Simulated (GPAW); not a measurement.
## TlSbTe2: convergence and level of theory in optics

Settings are changed, step by step, from a base run on TlSbTe2.

Main program and level: GPAW 26.7.0; DFT, PBE, plane-wave PAW (GPAW data sets), scalar-relativistic, RPA, optical limit.

### Step 1. Set-up

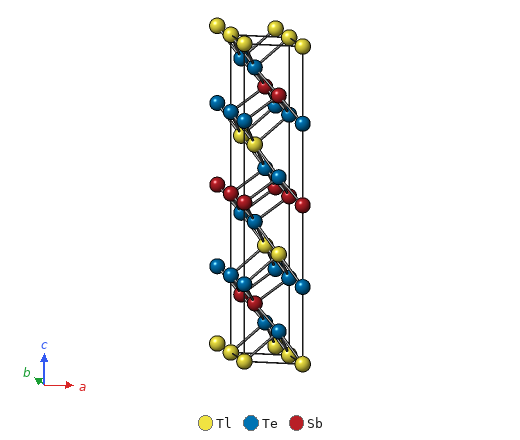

The starting structure, seen slightly off an axis (thallium yellow, tellurium blue, antimony red). 1×2×1 cells are drawn. This picture shows the conventional cell, with its axes. Bonds to atoms that aren't drawn are left out. Some periodic images of atoms are drawn too.

As a file:

```
Tl Te Sb
1.0
     2.21250    1.27739    7.76767
    -2.21250    1.27739    7.76767
     0.00000   -2.55477    7.76767
Tl Te Sb
1 2 1
Direct
  0.00000 0.00000 0.00000
  0.75700 0.75700 0.75700
  0.24300 0.24300 0.24300
  0.50000 0.50000 0.50000
```

### Step 2. Ground state

The self-consistent density comes first; it also tells whether there is a gap, which decides the occupations and the need for a Drude term.

This step: DFT, PBE, plane-wave PAW (GPAW data sets), scalar-relativistic, ground state (GPAW 26.7.0).

gs.py

```python
from ase import Atoms
from ase.dft.bandgap import bandgap
from gpaw import GPAW, PW, FermiDirac

atoms = Atoms(['Tl', 'Te', 'Te', 'Sb'],
              cell=[[2.21250000, 1.27738747, 7.76766667],
                    [-2.21250000, 1.27738747, 7.76766667],
                    [0.00000000, -2.55477494, 7.76766667]],
              scaled_positions=[[0.00000000, 0.00000000, 0.00000000],
                                [0.75700000, 0.75700000, 0.75700000],
                                [0.24300000, 0.24300000, 0.24300000],
                                [0.50000000, 0.50000000, 0.50000000]],
              pbc=[True, True, True])
atoms.calc = GPAW(mode=PW(400), xc='PBE', kpts={'size': (6, 6, 6), 'gamma': True},
                  occupations=FermiDirac(0.05), maxiter=150, txt='gs.txt')
print('energy (eV)', atoms.get_potential_energy())
print('Fermi level (eV)', atoms.calc.get_fermi_level())
print('valence electrons', atoms.calc.get_number_of_electrons())
print('gap (eV)', bandgap(atoms.calc, output=None)[0])
print('direct gap (eV)', bandgap(atoms.calc, direct=True, output=None)[0])
atoms.calc.write('gs.gpw')
```

The run is started by

```
$ OMP_NUM_THREADS=1 python gs.py
```

Numbers of over 12 decimals in the logs are rounded to 6 here.

The program printed:

```text
__  _  _
 | _ |_)|_||  |
 |__||  | ||/\| - 26.7.0

Versions:
  Python: 3.12.14
  ASE:    3.29.0
  Numpy:  2.5.5
  Scipy:  1.18.1
  Libxc:  7.0.0

Input parameters:
  mode=PW(ecut=400.0),
  kpts=MonkhorstPack(size=(6, 6, 6), gamma=True),
  maxiter=150,
  occupations=Occupations(name='fermi-dirac', width=0.05, fixmagmom=False),
  xc=XC(name='PBE')

Diagonalizing LCAO Hamiltonian
Converting LCAO to pw mode

       Te

[...]
| band index |      eig [eV] | occ [0-2] |
|          0 |       -23.715 |     2.000 |
|        ... |               |           |
|         11 |        -5.263 |     2.000 |
|         12 |        -2.682 |     2.000 |
[...]
|         24 |        10.350 |     0.000 |
|         25 |        10.350 |     0.000 |

No gap
No difference between direct/indirect transitions

--- standard output ---
energy (eV) -13.919511
Fermi level (eV) 6.037146
valence electrons 40.0
gap (eV) 0.0
direct gap (eV) 0.0
[key lines of the parts left out:]
Converged in 9 steps
Free energy:     -13.920148
dipole moment: (-0.000000, -0.000000, -96.551760)  # |e|*Ang
```

The job ended after 2.6 min (1 thread of Arm Neoverse N1, shared host; peak memory 0.27 GiB).

Numbers from this step:

```
energy       : -13.92 eV
Fermi energy : 6.037 eV
electrons    : 40
```

There are states at the Fermi level within the smearing, so the occupations stay smeared and the carriers get a Drude term.

### Step 3. Bands for the response

At the fixed density, many empty bands are solved on the mesh of the response, since the spectrum sums over them.

This step: DFT, PBE, plane-wave PAW (GPAW data sets), scalar-relativistic, bands at fixed density (GPAW 26.7.0).

nscf.py

```python
from ase.dft.bandgap import bandgap
from gpaw import GPAW, FermiDirac

calc = GPAW('gs.gpw').fixed_density(kpts={'size': (8, 8, 8), 'gamma': True}, nbands=46, convergence={'bands': 40},
                                    occupations=FermiDirac(0.05), txt='nscf.txt')
print('gap (eV)', bandgap(calc, output=None)[0])
print('direct gap (eV)', bandgap(calc, direct=True, output=None)[0])
calc.write('full.gpw', mode='all')
```

The run is started by

```
$ OMP_NUM_THREADS=1 python nscf.py
```

The program printed:

```text
Diagonalizing LCAO Hamiltonian
Converting LCAO to pw mode
convergence criteria:
- Maximum integral of absolute [eigenst]ate change: 4e-08 eV^2 / valence electron
maximum number of iterations: 150

SCF iterations
|iter     |      energy | eigst |  dens |
|iter:   1||             | +2.93 |       |
|iter:   2||             | +1.79 |       |
|iter:   3||             | +1.14 |       |
[...]
|iter:  16||             | -6.71 |       |
|iter:  17||             | -7.20 |       |
|iter:  18||             | -7.64c|       |
SCF steps: 18
  __  _  _
 | _ |_)|_||  |
 |__||  | ||/\| - 26.7.0

Versions:
  Python: 3.12.14
  ASE:    3.29.0
  Numpy:  2.5.5
  Scipy:  1.18.1
  Libxc:  7.0.0

Input parameters:
  mode=PW(ecut=400.0),
  convergence={'bands': 40},
  gpts=array([40, 40, 40]),
  kpts=MonkhorstPack(size=(8, 8, 8), gamma=True),
  maxiter=150,
  nbands=46,
  occupations=Occupations(name='fermi-dirac', width=0.05, fixmagmom=False),
  parallel={},
  xc=XC(name='PBE')

--- standard output ---
gap (eV) 0.0
direct gap (eV) 0.0
```

Wall time 15 min (1 thread); peak memory 0.39 GiB.

### Step 4. Dielectric function, RPA

Transitions between filled and empty bands, summed over the zone, give the optical response, so mesh, band count and broadening shape it.

The induced potential is part of this response.

This step: DFT, PBE, plane-wave PAW (GPAW data sets), scalar-relativistic, RPA, optical limit (GPAW 26.7.0).

df.py

```python
from gpaw.response.df import DielectricFunction

df = DielectricFunction('full.gpw', frequencies={'type': 'nonlinear', 'domega0': 0.03, 'omega2': 8},
                        ecut=30,
                        eta=0.1,
                        nbands=40,
                        rate=0.1,
                        txt='df.txt')
for direction in ['x', 'z']:
    df.get_dielectric_function(xc='RPA', direction=direction, filename=f'df_{direction}.csv')
```

The run is started by

```
$ OMP_NUM_THREADS=1 python df.py
```

The program printed:

```text
Using integrator: PointIntegrator
NonLinearFrequencyDescriptor(from 0.000 to 43.870 eV, 448 points)
Nonperiodic BCs:  [False False False]
Using integrator: PointIntegrator
NonLinearFrequencyDescriptor(from 0.000 to 43.870 eV, 448 points)
Nonperiodic BCs:  [False False False]
Using integrator: PointIntegrator

Calculating chi0 body with:
    Ground state adapter containing:
    Number of spins: 1
    Number of kpoints: 512
    Number of irreducible kpoints: 65
    Number of completely occupied states: 19
    Number of partially occupied states: 23

[...]
Integral kind: spectral function wings

Calculating drude chi0 with:
    Number of frequency points:448
    Plasma frequency decay rate: 0.1 eV

    Ground state adapter containing:
    Number of spins: 1
    Number of kpoints: 512
    Number of irreducible kpoints: 65
    Number of completely occupied states: 19
    Number of partially occupied states: 23

Symmetries of q_c:
    Direct symmetries (Uq -> q): 12
    Indirect symmetries (TUq -> q): 0
In total 12 allowed symmetries.

65 groups of equivalent kpoints. 87.3046875% reduction.

Integral kind: intraband
Plasma frequency:
[[0.1 +0.j 0.  +0.j 0.  +0.j]
 [0.  +0.j 0.1 +0.j 0.  +0.j]
 [0.  +0.j 0.  +0.j 0.25+0.j]]
```

Wall time 3 min (1 thread); peak memory 0.44 GiB.

Sum at mesh points, not converged in k. The Im ε by photon energy; read off at these points:

| photon energy (eV) | E ∥ x | E ∥ z |
| --- | --- | --- |
| 0.50 | 7.01 | 5.89 |
| 1.00 | 21.2 | 21.2 |
| 1.50 | 65.7 | 58.1 |
| 1.59 | 79.8 | 72.7 |
| 2.00 | 48.4 | 35.7 |
| 2.50 | 20.9 | 25.7 |
| 3.00 | 9.45 | 10.6 |
| 3.50 | 5.60 | 6.58 |
| 4.00 | 3.10 | 4.05 |
| 4.50 | 2.70 | 3.43 |
| 5.00 | 2.39 | 2.68 |
| 5.50 | 2.84 | 3.55 |
| 6.00 | 2.17 | 2.83 |
| 6.50 | 2.98 | 3.19 |
| 7.00 | 3.01 | 3.29 |
| 7.50 | 2.89 | 2.67 |
| 8.00 | 2.99 | 2.63 |
| 8.50 | 1.91 | 1.62 |
| 9.00 | 1.49 | 1.23 |
| 9.50 | 1.34 | 1.22 |
| 10.00 | 1.26 | 1.08 |
| 10.50 | 1.31 | 1.04 |

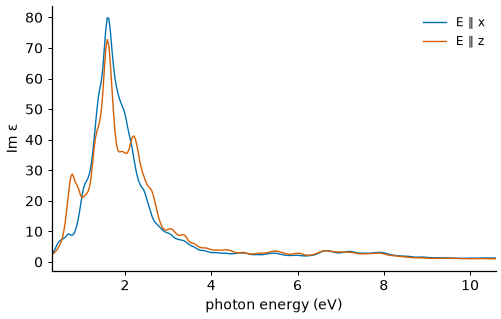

Im ε, plotted against photon energy.

The Im ε (E ∥ x) has its highest peak at 1.59 eV.

### Step 5. Broadening, 0.3 eV

The broadening is typed; it stands in for lifetimes and for the finite mesh, and it sets peak heights.

df.py

```python
from gpaw.response.df import DielectricFunction

df = DielectricFunction('full.gpw', frequencies={'type': 'nonlinear', 'domega0': 0.03, 'omega2': 8},
                        ecut=30,
                        eta=0.3,
                        nbands=40,
                        rate=0.1,
                        txt='df.txt')
for direction in ['x']:
    df.get_dielectric_function(xc='RPA', direction=direction, filename=f'df_{direction}.csv')
```

The run is started by

```
$ OMP_NUM_THREADS=1 python df.py
```

The program printed:

```text
Using integrator: PointIntegrator
NonLinearFrequencyDescriptor(from 0.000 to 43.870 eV, 448 points)
Nonperiodic BCs:  [False False False]
Using integrator: PointIntegrator
NonLinearFrequencyDescriptor(from 0.000 to 43.870 eV, 448 points)
Nonperiodic BCs:  [False False False]
Using integrator: PointIntegrator

Calculating chi0 body with:
    Ground state adapter containing:
    Number of spins: 1
    Number of kpoints: 512
    Number of irreducible kpoints: 65
    Number of completely occupied states: 19
    Number of partially occupied states: 23

[...]
Integral kind: spectral function wings

Calculating drude chi0 with:
    Number of frequency points:448
    Plasma frequency decay rate: 0.1 eV

    Ground state adapter containing:
    Number of spins: 1
    Number of kpoints: 512
    Number of irreducible kpoints: 65
    Number of completely occupied states: 19
    Number of partially occupied states: 23

Symmetries of q_c:
    Direct symmetries (Uq -> q): 12
    Indirect symmetries (TUq -> q): 0
In total 12 allowed symmetries.

65 groups of equivalent kpoints. 87.3046875% reduction.

Integral kind: intraband
Plasma frequency:
[[0.1 +0.j 0.  +0.j 0.  +0.j]
 [0.  +0.j 0.1 +0.j 0.  +0.j]
 [0.  +0.j 0.  +0.j 0.25+0.j]]
```

Wall time 3 min (1 thread); peak memory 0.44 GiB.

The runs together. Im ε against photon energy; read off at these points:

| photon energy (eV) | base run | broadening, 0.3 eV |
| --- | --- | --- |
| 0.50 | 7.01 | 7.39 |
| 1.00 | 21.2 | 21.1 |
| 1.50 | 65.7 | 46.9 |
| 1.59 | 79.8 | 49.3 |
| 1.63 | 79.2 | 49.6 |
| 2.00 | 48.4 | 39.6 |
| 2.50 | 20.9 | 21.1 |
| 3.00 | 9.45 | 11.1 |
| 3.50 | 5.60 | 6.74 |
| 4.00 | 3.10 | 4.26 |
| 4.50 | 2.70 | 3.39 |
| 5.00 | 2.39 | 2.94 |
| 5.50 | 2.84 | 2.80 |
| 6.00 | 2.17 | 2.47 |
| 6.50 | 2.98 | 2.90 |
| 7.00 | 3.01 | 3.09 |
| 7.50 | 2.89 | 2.91 |
| 8.00 | 2.99 | 2.65 |
| 8.50 | 1.91 | 1.99 |
| 9.00 | 1.49 | 1.61 |
| 9.50 | 1.34 | 1.41 |
| 10.00 | 1.26 | 1.30 |
| 10.50 | 1.31 | 1.26 |

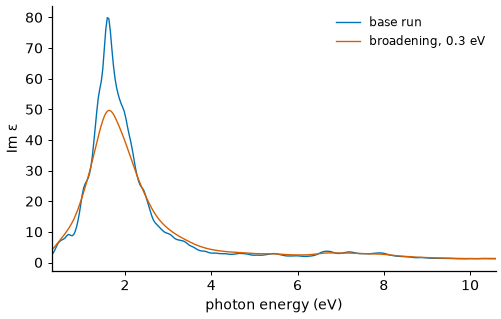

Im ε, plotted against photon energy.

The Im ε (base run) has its highest peak at 1.59 eV.

### Step 6. One more variant

In this try the input is made faulty on purpose, to show what that does.

Edit df.py of step 5 so:

```diff
@@ -3,4 +3,4 @@
 df = DielectricFunction('full.gpw', frequencies={'type': 'nonlinear', 'domega0': 0.03, 'omega2': 8},
-                        ecut=30,
-                        eta=0.3,
+                        ecut=1,
+                        eta=0.1,
                         nbands=40,
```

The run is started by

```
$ OMP_NUM_THREADS=1 python df.py
```

The program printed:

```text
Using integrator: PointIntegrator
NonLinearFrequencyDescriptor(from 0.000 to 43.870 eV, 448 points)
Nonperiodic BCs:  [False False False]
Using integrator: PointIntegrator
NonLinearFrequencyDescriptor(from 0.000 to 43.870 eV, 448 points)
Nonperiodic BCs:  [False False False]
Using integrator: PointIntegrator

Calculating chi0 body with:
    Ground state adapter containing:
    Number of spins: 1
    Number of kpoints: 512
    Number of irreducible kpoints: 65
    Number of completely occupied states: 19
    Number of partially occupied states: 23

    Linear response parametrization:
    q_c: [0.0, 0.0, 0.0]
    Number of frequency points: 448
    Planewave cutoff: 1.0
    Number of bands: 40
    Number of planewaves: 1
    Broadening (eta): 0.1

Integrating chi0 body.

Symmetries of q_c:
    Direct symmetries (Uq -> q): 12
    Indirect symmetries (TUq -> q): 0
In total 12 allowed symmetries.

65 groups of equivalent kpoints. 87.3046875% reduction.

Integral kind: spectral function

Calculating chi0 optical extensions with:
    Ground state adapter containing:
    Number of spins: 1
    Number of kpoints: 512
    Number of irreducible kpoints: 65
    Number of completely occupied states: 19
    Number of partially occupied states: 23

    Linear response parametrization:
    Number of frequency points: 448
    Planewave cutoff: 1.0
    Number of bands: 40
    Number of planewaves: 1
    Broadening (eta): 0.1
Integrating chi0 head and wings.

Symmetries of q_c:
    Direct symmetries (Uq -> q): 12
    Indirect symmetries (TUq -> q): 0
In total 12 allowed symmetries.

65 groups of equivalent kpoints. 87.3046875% reduction.

Integral kind: spectral function wings

Calculating drude chi0 with:
    Number of frequency points:448
    Plasma frequency decay rate: 0.1 eV

    Ground state adapter containing:
    Number of spins: 1
    Number of kpoints: 512
    Number of irreducible kpoints: 65
    Number of completely occupied states: 19
    Number of partially occupied states: 23

Symmetries of q_c:
    Direct symmetries (Uq -> q): 12
    Indirect symmetries (TUq -> q): 0
In total 12 allowed symmetries.

65 groups of equivalent kpoints. 87.3046875% reduction.

Integral kind: intraband
Plasma frequency:
[[0.1 +0.j 0.  +0.j 0.  +0.j]
 [0.  +0.j 0.1 +0.j 0.  +0.j]
 [0.  +0.j 0.  +0.j 0.25+0.j]]
```

Wall time 2.9 min (1 thread); peak memory 0.42 GiB.

The run finished. A setting was moved off its sound value on purpose, so it serves as a test and not as the result.

The fault put into the input: a local-field cutoff so low that hardly any G vector is left.

The base run's input doesn't have this fault.

The runs together. Im ε against photon energy; read off at these points:

| photon energy (eV) | sound run | this run |
| --- | --- | --- |
| 0.50 | 7.01 | 7.25 |
| 1.00 | 21.2 | 23.0 |
| 1.50 | 65.7 | 71.4 |
| 1.59 | 79.8 | 85.3 |
| 2.00 | 48.4 | 50.2 |
| 2.50 | 20.9 | 20.7 |
| 3.00 | 9.45 | 9.52 |
| 3.50 | 5.60 | 5.42 |
| 4.00 | 3.10 | 3.08 |
| 4.50 | 2.70 | 3.00 |
| 5.00 | 2.39 | 2.83 |
| 5.50 | 2.84 | 3.48 |
| 6.00 | 2.17 | 3.05 |
| 6.50 | 2.98 | 5.26 |
| 7.00 | 3.01 | 4.68 |
| 7.50 | 2.89 | 3.76 |
| 8.00 | 2.99 | 3.02 |
| 8.50 | 1.91 | 2.01 |
| 9.00 | 1.49 | 1.62 |
| 9.50 | 1.34 | 1.76 |
| 10.00 | 1.26 | 1.55 |
| 10.50 | 1.31 | 1.22 |

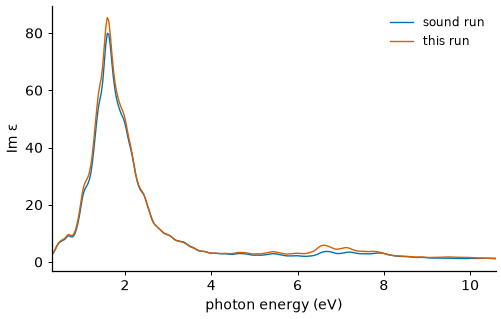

Im ε, plotted against photon energy.

### Step 7. ALDA kernel

The adiabatic LDA kernel adds short-range exchange and correlation to the response; in crystals it binds no excitons.

This step: DFT, PBE, plane-wave PAW (GPAW data sets), scalar-relativistic, linear-response TDDFT with the ALDA kernel, optical limit (GPAW 26.7.0).

df.py

```python
from gpaw.response.df import DielectricFunction

df = DielectricFunction('full.gpw', frequencies={'type': 'nonlinear', 'domega0': 0.03, 'omega2': 8},
                        ecut=30,
                        eta=0.1,
                        nbands=40,
                        rate=0.1,
                        txt='df.txt')
for direction in ['x']:
    df.get_dielectric_function(xc='ALDA', direction=direction, filename=f'df_{direction}.csv')
```

The run is started by

```
$ OMP_NUM_THREADS=1 python df.py
```

The program printed:

```text
Using integrator: PointIntegrator
NonLinearFrequencyDescriptor(from 0.000 to 43.870 eV, 448 points)
Nonperiodic BCs:  [False False False]
Using integrator: PointIntegrator
NonLinearFrequencyDescriptor(from 0.000 to 43.870 eV, 448 points)
Nonperiodic BCs:  [False False False]
Using integrator: PointIntegrator

Calculating chi0 body with:
    Ground state adapter containing:
    Number of spins: 1
    Number of kpoints: 512
    Number of irreducible kpoints: 65
    Number of completely occupied states: 19
    Number of partially occupied states: 23

[...]
Integral kind: spectral function wings

Calculating drude chi0 with:
    Number of frequency points:448
    Plasma frequency decay rate: 0.1 eV

    Ground state adapter containing:
    Number of spins: 1
    Number of kpoints: 512
    Number of irreducible kpoints: 65
    Number of completely occupied states: 19
    Number of partially occupied states: 23

Symmetries of q_c:
    Direct symmetries (Uq -> q): 12
    Indirect symmetries (TUq -> q): 0
In total 12 allowed symmetries.

65 groups of equivalent kpoints. 87.3046875% reduction.

Integral kind: intraband
Plasma frequency:
[[0.1 +0.j 0.  +0.j 0.  +0.j]
 [0.  +0.j 0.1 +0.j 0.  +0.j]
 [0.  +0.j 0.  +0.j 0.25+0.j]]
```

The job ended after 3.1 min (1 thread; peak memory 0.79 GiB).

The runs together. The Im ε by photon energy; read off at these points:

| photon energy (eV) | base run | ALDA kernel |
| --- | --- | --- |
| 0.50 | 7.01 | 7.16 |
| 1.00 | 21.2 | 22.1 |
| 1.50 | 65.7 | 68.5 |
| 1.59 | 79.8 | 82.5 |
| 2.00 | 48.4 | 48.9 |
| 2.50 | 20.9 | 20.6 |
| 3.00 | 9.45 | 9.34 |
| 3.50 | 5.60 | 5.42 |
| 4.00 | 3.10 | 3.03 |
| 4.50 | 2.70 | 2.74 |
| 5.00 | 2.39 | 2.50 |
| 5.50 | 2.84 | 3.04 |
| 6.00 | 2.17 | 2.43 |
| 6.50 | 2.98 | 3.62 |
| 7.00 | 3.01 | 3.51 |
| 7.50 | 2.89 | 3.25 |
| 8.00 | 2.99 | 3.09 |
| 8.50 | 1.91 | 1.98 |
| 9.00 | 1.49 | 1.54 |
| 9.50 | 1.34 | 1.47 |
| 10.00 | 1.26 | 1.44 |
| 10.50 | 1.31 | 1.37 |

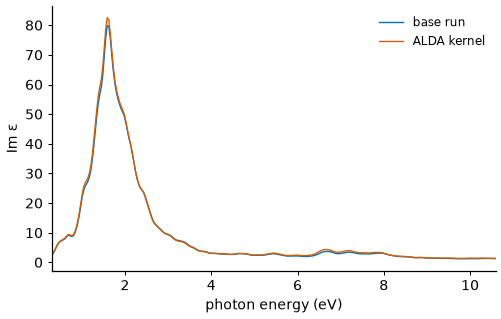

Im ε against photon energy.

The Im ε (base run) has its highest peak at 1.59 eV.

### Step 8. What came out

The carriers' damping of 0.1 eV is typed, not computed; it shapes the response at the lowest energies. Spin-orbit coupling is left out although heavy atoms are present. The curves end at 11 eV, about where the summed bands run out. GPAW's carrier term has the form −ωp²/(ω + i·rate)², which damps like twice the rate and fails at low energy, so the curves leave the lowest energies out. In the base run the sum runs over mesh points 0.21 Å⁻¹ apart with no interpolation, so peaks are partly noise of the mesh, and the Drude plasma energy, a sum over the Fermi surface, isn't converged.

[Machine, clock and banner lines and Python warnings are left out of the logs.]

[Logs are printed without paths, hosts, clocks, repeated set-up lines and the standing remarks that a program may print on its own settings, such as how far it seeks lower states.]

[Hosts, paths, dates, database ids (printed as entryN), source tags and the programs' standing remarks are cut or masked in the printed files.]
